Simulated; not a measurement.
# quartet CH: levels of theory compared

Wanted: a comparison of 6 runs (UCAM-B3LYP/3-21G, UPBE/3-21G, U-r2SCAN/6-311G**, RPA@PBE/3-21G, UMP2/6-311G**, UCCSDT/3-21G) of quartet CH. 

The calculation is run with an electronic-structure code.

62 further runs of the same task are left out: 2 that didn't finish, 60 set aside as unsound or not needed.

**Experimental background.**

**Q: What was measured, and how?**

A: Both sources treat gas-phase CH. One fits rovibronic lines from laboratory and stellar spectra together [1]. The other records the C²Σ⁺–X²Π bands by pulsed cavity ring-down spectroscopy in a supersonic acetylene/argon slit-jet plasma, and fits them jointly with earlier lines [2]. Uncertainties on the fitted constants are one standard deviation. Values are for ¹²CH unless ¹³CH is named.

**Q: How long is the bond?**

A: In the X²Π ground state the equilibrium length is 1.1198 Å [1]. It is 1.1037 Å in A²Δ and 1.1637 Å in B²Σ⁻ [1]; the last appears to rest on two fitted levels, v = 0 and 1.

For C²Σ⁺ the sources disagree: 1.12777 Å [1] against 1.115798 ± 0.000017 Å [2]. The second is consistent with the equilibrium rotational constant of 14.5634 ± 0.0004 cm⁻¹ [2]. The first is the length that follows from the v = 0 constant, so it appears to be an r₀ value listed as r_e, and the shorter length is the one to compare with a computed minimum.

**Q: What are the rotational constants of the individual levels?**

A: For v = 0 they are 14.19225 ± 0.00006 cm⁻¹ in X²Π, 14.57906 ± 0.00006 cm⁻¹ in A²Δ and 12.6403 ± 0.0002 cm⁻¹ in B²Σ⁻ [1]. Ground-state ¹³CH has 14.1084 ± 0.0001 cm⁻¹ [1].

For C²Σ⁺, v = 0, the two fits give 14.25572 ± 0.00009 cm⁻¹ [1] and 14.25556 ± 0.00004 cm⁻¹ [2], the latter from a larger set of lines. The constant falls to 13.5144 ± 0.0003 cm⁻¹ in v = 1 and 12.6058 ± 0.0004 cm⁻¹ in v = 2 [2].

**Q: What are the vibrational frequencies?**

A: The ground-state fundamental lies at 2732.979 ± 0.001 cm⁻¹, and at 2725.167 ± 0.002 cm⁻¹ in ¹³CH [1]. The harmonic frequency of the ground state is 2860.92 cm⁻¹ [1]. Anharmonicity thus lowers the fundamental by 128 cm⁻¹, and a harmonic calculation is to be set against the higher figure.

The harmonic frequency is 2923.38 cm⁻¹ in A²Δ [1]. In C²Σ⁺ it is 2853.17 cm⁻¹ [1] or 2853.42 ± 0.03 cm⁻¹ [2].

**Q: What are the electronic and dissociation energies?**

A: Measured between potential minima, A²Δ lies 23148.74 cm⁻¹ above the ground state [1]. C²Σ⁺ lies 31809.64 cm⁻¹ [1] or 31809.54 ± 0.01 cm⁻¹ [2] above it. The C–X origin between the v = 0 levels is at 31791.6484 ± 0.0006 cm⁻¹ [2].

The spin-orbit constant for v = 0 is 28.143 ± 0.008 cm⁻¹ in ground-state ¹³CH and −1.102 ± 0.001 cm⁻¹ in A²Δ of ¹²CH [1].

The ground-state well depth D_e is 29374 ± 10 cm⁻¹, quoted from earlier work [1]. The dissociation energy from the lowest level, D₀, is given as 27960 ± 10 cm⁻¹ [1]. The two differ by the zero-point energy and do not appear to be independent determinations.

Sources

[1] "CH in stellar atmospheres: an extensive linelist" (2014, arXiv:1410.4005)
[2] "Cavity Ring-down UV spectroscopy of the C$^2\Sigma^+$-X$^2\Pi$ electronic transition of CH" (2019, arXiv:1905.00251)

This is context; the session makes no direct comparison.

## Step 1: The system as given

CH has 2 atoms, charge 0, and is taken as a quartet. As SMILES of the parent species, `[CH]`. The shape is that of a GFN2-xTB optimisation. That shape belongs to the parent species and isn't relaxed for this state.

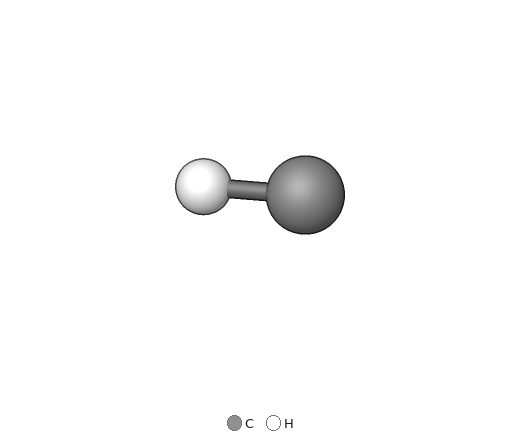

The structure, seen from a chosen angle (carbon grey, hydrogen white).

## Step 2: The energy at UCAM-B3LYP/3-21G (run 1)

Contents of run.yaml:

```yaml
basis:
  gaussian:
    orbitals: 3-21G.json
crystal:
  periodic: [false, false, false]
  atoms:
    - {symbol: C, position_ang: [0.000000, 0.000000, 0.000000]}
    - {symbol: H, position_ang: [0.000000, 0.000000, 1.114340]}
magnetization:
  spin_polarized: true
  initial_magnetization: 3
hamiltonian:
  xc: {name: CAM-B3LYP}
accuracy: high
```

The basis set 3-21G is read from a file made from the Basis Set Exchange's data (not shown).

Run with:

```bash
dft run run.yaml --threads 1 --pin off --max-ram 2610MiB --events-out events.jsonl --progress --plain --runs-dir runs
```

Log:

```text
Warning: RAYON_NUM_THREADS=1 ignored (pool sized by the plan → 1); use --threads N
Functional definition: CAM-B3LYP
  name "CAM-B3LYP"
  parameter alpha = 0.19
  parameter beta = 0.46
  parameter omega = 0.33/bohr
  parameter ac = 0.81
  exchange = (1 - alpha - beta)*b88_x + beta*b88_x_sr(omega) + alpha*exact_x + beta*exact_x_lr(omega)
  correlation = (1 - ac)*vwn5_c + ac*lyp_c
210 factors; integrals over basis functions are off by at most 1.4e-8 eV
93 factors; integrals over basis functions are off by at most 1.4e-9 eV
mean field evaluation 1: about -1039.4513 eV, gradient 6.5e0 eV
mean field evaluation 2: about -1039.7436 eV, gradient 2.8e0 eV
mean field evaluation 4: about -1039.8027 eV, gradient 1.8e-1 eV
mean field evaluation 8: about -1039.7968 eV, gradient 6.0e-3 eV
mean field evaluation 16: about -1039.7968 eV, gradient 1.8e-8 eV
mean field -1039.79684284 eV, -38.2118291749 hartree, gradient 1.8e-8 eV, S^2 3.750754; 0 other end points of the search recorded, 0 dependent functions left out
reference -1039.79685237 eV, -38.2118295248 hartree; 5, 2 occupied and 6, 9 virtual orbitals, 210 factors
Total energy: -1039.79685237 eV, -38.2118295248 hartree
```

Wall time 0.56 s (1 thread of Arm Neoverse V1, shared host).

## Step 3: The energy at UPBE/3-21G (run 2)

Contents of run.yaml:

```yaml
basis:
  gaussian:
    orbitals: 3-21G.json
crystal:
  periodic: [false, false, false]
  atoms:
    - symbol: C
      position_ang: [0.000000, 0.000000, 0.000000]
    - symbol: H
      position_ang: [0.000000, 0.000000, 1.114340]
magnetization:
  spin_polarized: true
  initial_magnetization: 3
hamiltonian:
  xc: pbe
accuracy: high
```

The basis set 3-21G is read from a file made from the Basis Set Exchange's data (not shown).

Run with:

```bash
dft run run.yaml --threads 1 --pin off --max-ram 2610MiB --events-out events.jsonl --progress --plain --runs-dir runs
```

Log:

```text
Warning: RAYON_NUM_THREADS=1 ignored (pool sized by the plan → 1); use --threads N
Functional definition: PBE
  name "PBE"
  parameter kappa = 0.804
  parameter beta = 0.06672455060314922
  exchange = pbe_x(kappa = kappa, mu = beta*pi^2/3)
  correlation = pbe_c(beta = beta)
210 factors; integrals over basis functions are off by at most 1.4e-8 eV
mean field evaluation 1: about -1038.3755 eV, gradient 9.2e0 eV
mean field evaluation 2: about -1038.5413 eV, gradient 8.1e0 eV
mean field evaluation 4: about -1038.9319 eV, gradient 2.5e-1 eV
mean field evaluation 8: about -1038.9246 eV, gradient 1.4e-2 eV
mean field evaluation 16: about -1038.9246 eV, gradient 7.7e-9 eV
mean field -1038.92456723 eV, -38.1797736373 hartree, gradient 7.7e-9 eV, S^2 3.750931; 0 other end points of the search recorded, 0 dependent functions left out
reference -1038.92456861 eV, -38.1797736879 hartree; 5, 2 occupied and 6, 9 virtual orbitals, 210 factors
Total energy: -1038.92456861 eV, -38.1797736879 hartree
```

Wall time 0.4 s (1 thread of Arm Neoverse V1, shared host).

Runs 3 to 5 aren't shown in full; the table further down has their settings and results.

## Step 4: A single-point energy at UCCSDT/3-21G (run 6)

Contents of run.yaml:

```yaml
crystal:
  periodic: [false, false, false]
  atoms:
    - {symbol: C, position_ang: [0.000000, 0.000000, 0.000000]}
    - {symbol: H, position_ang: [0.000000, 0.000000, 1.114340]}
basis:
  gaussian:
    orbitals: 3-21G.json
magnetization:
  spin_polarized: true
  initial_magnetization: 3
correlation:
  method: ccsdt
  frozen_orbitals: {C: 1, H: 0}
accuracy: high
scf:
  omitted_lower_state_checks: [cluster_reference, increment]
```

The basis set 3-21G is read from a file made from the Basis Set Exchange's data (not shown).

Run with:

```bash
dft run run.yaml --threads 1 --pin off --max-ram 2610MiB --events-out events.jsonl --progress --plain --runs-dir runs
```

Log:

```text
Warning: RAYON_NUM_THREADS=1 ignored (pool sized by the plan → 1); use --threads N
[... 11 lines left out ...]
1 core orbitals not correlated: weight in the atoms' cores, before any rotation towards them, 1.000 or more for the frozen orbitals, at most 0.000 for the correlated occupied ones
[... 20 lines left out ...]
Total energy: -1037.09980194 eV, -38.1127147498 hartree
Checks for a lower state left out: cluster_reference, increment
```

Run time: 0.6 s. Hardware: 1 thread of Arm Neoverse V1, shared host.

## Step 5: The series

```
run              level  frozen core orbitals  energy (Eh)   ⟨S²⟩  wall time
  1   UCAM-B3LYP/3-21G                     –   -38.211830  3.751     0.56 s
  2         UPBE/3-21G                     –   -38.179774  3.751      0.4 s
  3  U-r2SCAN/6-311G**                     –   -38.448614  3.753      1.3 s
  4      RPA@PBE/3-21G                     1   -38.144296  3.751     0.51 s
  5      UMP2/6-311G**                     1   -38.351326  3.754     0.14 s
  6       UCCSDT/3-21G                     1   -38.112715  3.754      0.6 s
```

## Step 6: What came out

```
                                         quantity         value
                              run 6: total energy  -38.11271 Eh
run 6: correlation energy (1 core orbital frozen)     -43.3 mEh
         run 6: ⟨S²⟩ of the reference determinant         3.754
                             run 6: T1 diagnostic         0.006
```

In words: Totals of different functionals can't be ranked against each other. All runs together took 3.5 s, the longest 1.3 s.
